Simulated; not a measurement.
# BSiP (quintet): wave-function methods side by side, cc-pVDZ, part 2 of 2

Gaussian basis; cc-pVDZ, core rule «outside noble gas», up to 11 orbitals frozen. The steps go on from the part before.

## 8. CCSDT(Q) on UHF

Input file in.yaml:

```yaml
crystal:
  periodic: [false, false, false]
  atoms:
    - {symbol: B, position_ang: [0.000000, 0.000000, 1.909700]}
    - {symbol: Si, position_ang: [0.000000, 0.000000, 0.048400]}
    - {symbol: P, position_ang: [0.000000, 0.000000, -1.958100]}
basis:
  gaussian: {orbitals: cc-pVDZ}
magnetization: {spin_polarized: true, initial_magnetization: 4}
correlation: {method: ccsdt_q, electrons: outside_noble_gas}
```

On the command line:

```console
$ dft run in.yaml --threads 1 --pin off --events-out ev --progress --plain --max-ram 2393MiB
```

Output, cut to the lines that bear on the results:

```text
Functional definition: HF
  name "HF"
  cite "Fock, Z. Phys. 61, 126 (1930) doi:10.1007/BF01340294"
  parent pbe
[...]
912 factors; integrals over basis functions are off by at most 1.4e-7 eV
[...]
mean field -17800.83969055 eV, -654.1687927852 hartree, gradient 2.2e-6 eV, S^2 6.101777; 12 other end points of the search recorded, 0 dependent functions left out
determinant -17800.83969055 eV, -654.1687927852 hartree, with singles and doubles -17807.23149397 eV, -654.4036872285 hartree
determinant -17799.01592111 eV, -654.1017704943 hartree, with singles and doubles -17805.43326947 eV, -654.3376036970 hartree
determinant -17798.99586776 eV, -654.1010335475 hartree, with singles and doubles -17805.63645862 eV, -654.3450707605 hartree
determinant -17798.95162260 eV, -654.0994075677 hartree, with singles and doubles -17805.44765613 eV, -654.3381323969 hartree
determinant -17798.70768356 eV, -654.0904429736 hartree, with singles and doubles -17805.25654255 eV, -654.3311091025 hartree
determinant -17797.85367838 eV, -654.0590588619 hartree, with singles and doubles -17804.19110873 eV, -654.2919551316 hartree
11 core orbitals not correlated: weight in the atoms' cores, before any rotation towards them, 1.000 or more for the frozen orbitals, at most 0.000 for the correlated occupied ones
reference -17800.83969055 eV, -654.1687927852 hartree; 8, 4 occupied and 31, 35 virtual orbitals, 912 factors
second order -5.33475630 eV of doubles, -0.00000000 eV of singles
cycle   1  -5.99513201 eV  change   -6.6e-1 eV  update   1.1e-1
[...]
cycle  24  -6.78784365 eV  change   -2.7e-7 eV  update   2.3e-7
perturbative correction -0.03316264 eV, -0.0012187045 hartree
Total energy: -17807.66069684 eV, -654.4194601428 hartree
```

It took 44 s on 1 thread of Arm Neoverse V1, shared host; peak memory 0.48 GiB.

From the report: ⟨S²⟩ of the determinant 6.102 (pure quintet: 6.00); correlation -6.8210 eV; T1 0.039; largest double amplitude 0.08.

## 9. CASSCF and MRCISD+Q, 10 electrons in 11 orbitals

Input file in.yaml:

```yaml
crystal:
  periodic: [false, false, false]
  atoms:
    - {symbol: B, position_ang: [0.000000, 0.000000, 1.909700]}
    - {symbol: Si, position_ang: [0.000000, 0.000000, 0.048400]}
    - {symbol: P, position_ang: [0.000000, 0.000000, -1.958100]}
basis:
  gaussian: {orbitals: cc-pVDZ}
magnetization: {spin_polarized: false, initial_magnetization: 4}
correlation: {method: fic_mrcisd_q, electrons: outside_noble_gas, active_space: {window: {electrons: 10, orbitals: 11}, shells: [{species: B, l: s, shell: 2}, {species: B, l: p, shell: 2}, {species: P, l: p, shell: 3}, {species: Si, l: s, shell: 3}, {species: Si, l: p, shell: 3}]}}
```

Launched as before.

Output, cut to the lines that bear on the results:

```text
Functional definition: HF
  name "HF"
  cite "Fock, Z. Phys. 61, 126 (1930) doi:10.1007/BF01340294"
  parent pbe
[...]
912 factors; integrals over basis functions are off by at most 1.4e-7 eV
[...]
mean field -17800.63066939 eV, -654.1611113992 hartree, gradient 3.0e-6 eV, S^2 6.000000; 5 other end points of the search recorded, 0 dependent functions left out
reference -17800.63066939 eV, -654.1611113992 hartree; 19, 15 occupied and 31, 35 virtual orbitals, 912 factors
state -17802.75224264 eV, -654.2390777781 hartree
contracted CI cycle   1: correlation 0.00000000 eV, 0.0000000000 hartree, residual 1.45e1 eV
contracted CI cycle   2: correlation -4.25979600 eV, -0.1565446155 hartree, residual 2.82e0 eV
contracted CI cycle   3: correlation -4.41504974 eV, -0.1622500854 hartree, residual 6.01e-1 eV
contracted CI cycle   4: correlation -4.42220991 eV, -0.1625132165 hartree, residual 1.66e-1 eV
contracted CI cycle   5: correlation -4.42271274 eV, -0.1625316955 hartree, residual 5.40e-2 eV
contracted CI cycle   6: correlation -4.42276141 eV, -0.1625334840 hartree, residual 1.62e-2 eV
contracted CI cycle   7: correlation -4.42276598 eV, -0.1625336519 hartree, residual 4.31e-3 eV
contracted CI cycle   8: correlation -4.42276632 eV, -0.1625336642 hartree, residual 1.22e-3 eV
state -17802.75224264 eV, -654.2390777781 hartree; corrected -17807.61805232 eV, -654.4178929859 hartree
Total energy: -17807.61805232 eV, -654.4178929859 hartree
Checks for a lower state left out: starts, orbital_swaps
```

Wall time 17 s (1 thread of Arm Neoverse V1, shared host); peak memory 0.94 GiB.

From the report: 13,600 determinants; active occupations 1.97, 1.95, 1.93, 1.00, 1.00, 1.00, 0.98, 0.07, 0.05, 0.04, 0.01.

## 10. CASSCF and NEVPT4(SD), 10 electrons in 11 orbitals

Input file in.yaml:

```yaml
crystal:
  periodic: [false, false, false]
  atoms:
    - {symbol: B, position_ang: [0.000000, 0.000000, 1.909700]}
    - {symbol: Si, position_ang: [0.000000, 0.000000, 0.048400]}
    - {symbol: P, position_ang: [0.000000, 0.000000, -1.958100]}
basis:
  gaussian: {orbitals: cc-pVDZ}
magnetization: {spin_polarized: false, initial_magnetization: 4}
correlation: {method: fic_nevpt4_sd, electrons: outside_noble_gas, active_space: {window: {electrons: 10, orbitals: 11}, shells: [{species: B, l: s, shell: 2}, {species: B, l: p, shell: 2}, {species: P, l: p, shell: 3}, {species: Si, l: s, shell: 3}, {species: Si, l: p, shell: 3}]}}
```

Launched as before.

Output, cut to the lines that bear on the results:

```text
Functional definition: HF
  name "HF"
  cite "Fock, Z. Phys. 61, 126 (1930) doi:10.1007/BF01340294"
  parent pbe
[...]
912 factors; integrals over basis functions are off by at most 1.4e-7 eV
[...]
mean field -17800.63066939 eV, -654.1611113992 hartree, gradient 3.0e-6 eV, S^2 6.000000; 5 other end points of the search recorded, 0 dependent functions left out
reference -17800.63066939 eV, -654.1611113992 hartree; 19, 15 occupied and 31, 35 virtual orbitals, 912 factors
state -17802.75224264 eV, -654.2390777781 hartree
state -17802.75224264 eV, -654.2390777781 hartree; corrected -17807.54543621 eV, -654.4152243930 hartree
Total energy: -17807.54543621 eV, -654.4152243930 hartree
Checks for a lower state left out: starts, orbital_swaps
```

Wall time 15 s (1 thread of Arm Neoverse V1, shared host); peak memory 0.94 GiB.

From the report: 13,600 determinants; active occupations 1.97, 1.95, 1.93, 1.00, 1.00, 1.00, 0.98, 0.07, 0.05, 0.04, 0.01.

## 11. CASSCF and NEVPT2, 10 electrons in 11 orbitals

Input file in.yaml:

```yaml
crystal:
  periodic: [false, false, false]
  atoms:
    - {symbol: B, position_ang: [0.000000, 0.000000, 1.909700]}
    - {symbol: Si, position_ang: [0.000000, 0.000000, 0.048400]}
    - {symbol: P, position_ang: [0.000000, 0.000000, -1.958100]}
basis:
  gaussian: {orbitals: cc-pVDZ}
magnetization: {spin_polarized: false, initial_magnetization: 4}
correlation: {method: sc_nevpt2, electrons: outside_noble_gas, active_space: {window: {electrons: 10, orbitals: 11}, shells: [{species: B, l: s, shell: 2}, {species: B, l: p, shell: 2}, {species: P, l: p, shell: 3}, {species: Si, l: s, shell: 3}, {species: Si, l: p, shell: 3}]}}
```

Same command.

Output, cut to the lines that bear on the results:

```text
Functional definition: HF
  name "HF"
  cite "Fock, Z. Phys. 61, 126 (1930) doi:10.1007/BF01340294"
  parent pbe
[...]
912 factors; integrals over basis functions are off by at most 1.4e-7 eV
[...]
mean field -17800.63066939 eV, -654.1611113992 hartree, gradient 3.0e-6 eV, S^2 6.000000; 5 other end points of the search recorded, 0 dependent functions left out
reference -17800.63066939 eV, -654.1611113992 hartree; 19, 15 occupied and 31, 35 virtual orbitals, 912 factors
state -17802.75224264 eV, -654.2390777781 hartree
state -17802.75224264 eV, -654.2390777781 hartree; corrected -17806.58402281 eV, -654.3798931022 hartree
Total energy: -17806.58402281 eV, -654.3798931022 hartree
Checks for a lower state left out: starts, orbital_swaps
```

Run time: 10 s. Hardware: 1 thread of Arm Neoverse V1, shared host.

From the report: 13,600 determinants; active occupations 1.97, 1.95, 1.93, 1.00, 1.00, 1.00, 0.98, 0.07, 0.05, 0.04, 0.01.

## 12. Natural occupations

Natural occupations of the CASSCF valence state about the gap (report; correlated orbitals 1 to 10): 1.973, 1.951, 1.935, 0.999, 0.999, 0.997, 0.978, 0.069, 0.049, 0.039. The count of effectively unpaired electrons, Σ n²(2 − n)², is 4.06; a single determinant of this spin has 4.

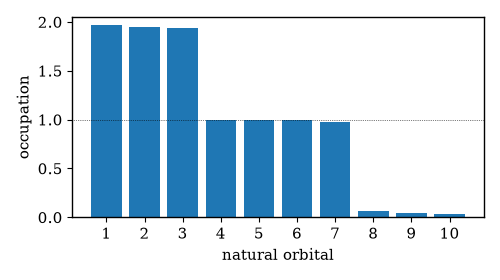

Natural occupations of the CASSCF valence state.

## 13. All levels against the top one

No level here is safe as a reference; RCCSDT(Q) serves as a yardstick only. Rows without a time are mean-field rows or come out of runs for another level: lower rungs of the coupled-cluster runs, CASSCF and MRCISD of the multireference runs, or the Hartree-Fock search.

Differences are taken before rounding.

```tsv
method	energy from the lowest ROHF (meV)	from RCCSDT(Q) (meV)	time
ROHF	0.0	+7027.2	
UHF	-209.0	+6818.2	
RMP2	-5595.6	+1431.6	
UMP2	-5543.8	+1483.5	
CISD	-5968.1	+1059.2	15 s
RCCSD	-6588.7	+438.6	
UCCSD	-6603.6	+423.7	
RCCSD(T)	-6932.1	+95.1	6 s
UCCSD(T)	-6928.7	+98.5	7.5 s
BCCD(T)	-6931.8	+95.5	6.5 s
RCCSDT	-6995.7	+31.6	
UCCSDT	-6996.9	+30.3	
RCCSDT(Q)	-7027.2	0	47 s
UCCSDT(Q)	-7030.1	-2.8	44 s
CASSCF valence	-2121.6	+4905.6	
NEVPT2 valence	-5953.4	+1073.8	10 s
NEVPT4(SD) valence	-6914.8	+112.4	15 s
MRCISD valence	-6544.4	+482.9	
MRCISD+Q valence	-6987.4	+39.8	17 s
```

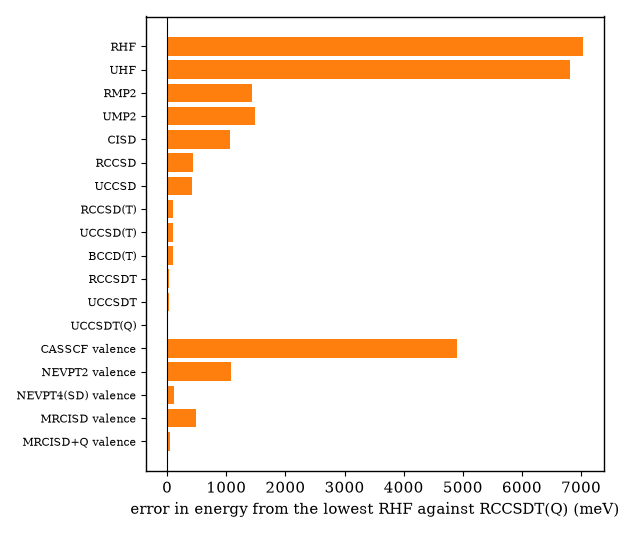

How far each level lands from RCCSDT(Q).

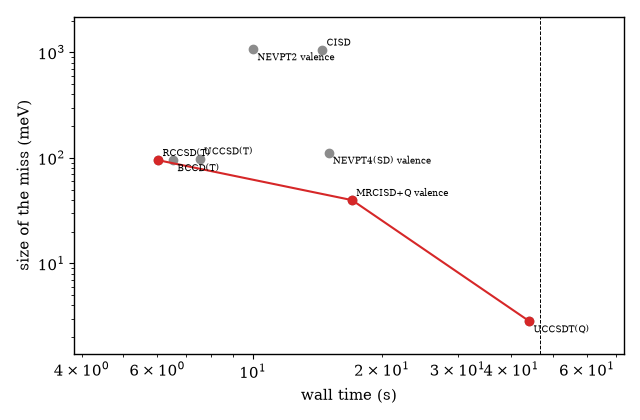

Miss against cost. Red marks the levels that no quicker level drawn beats (of those quicker than the yardstick), and the dashed line is the time of RCCSDT(Q). Times are from a shared host.

## 14. Outcome

What follows sums up all 2 parts.

| quantity | value |
| --- | --- |
| RCCSDT(Q) from the ROHF energy | -7.0272 eV |
| RMP2 from RCCSDT(Q) | +1431.6 meV |
| UMP2 from RCCSDT(Q) | +1483.5 meV |
| RCCSD from RCCSDT(Q) | +438.6 meV |
| RCCSD(T) from RCCSDT(Q) | +95.1 meV |
| UCCSD(T) from RCCSDT(Q) | +98.5 meV |
| UCCSDT(Q) from RCCSDT(Q) | -2.8 meV |
| NEVPT2 valence from RCCSDT(Q) | +1073.8 meV |
| NEVPT4(SD) valence from RCCSDT(Q) | +112.4 meV |
| MRCISD+Q valence from RCCSDT(Q) | +39.8 meV |
| T1 diagnostic | 0.044 |
| effectively unpaired electrons | 4.06 |

In words: RCCSD(T) misses by +95.1 meV, 1.4 % of the correlation energy. The occupations are near whole numbers, but T1 = 0.044 shows that the orbitals relax strongly. Warnings: spin contamination.

With open shells the CI space here admits some higher excitations, so it is larger than plain CISD.
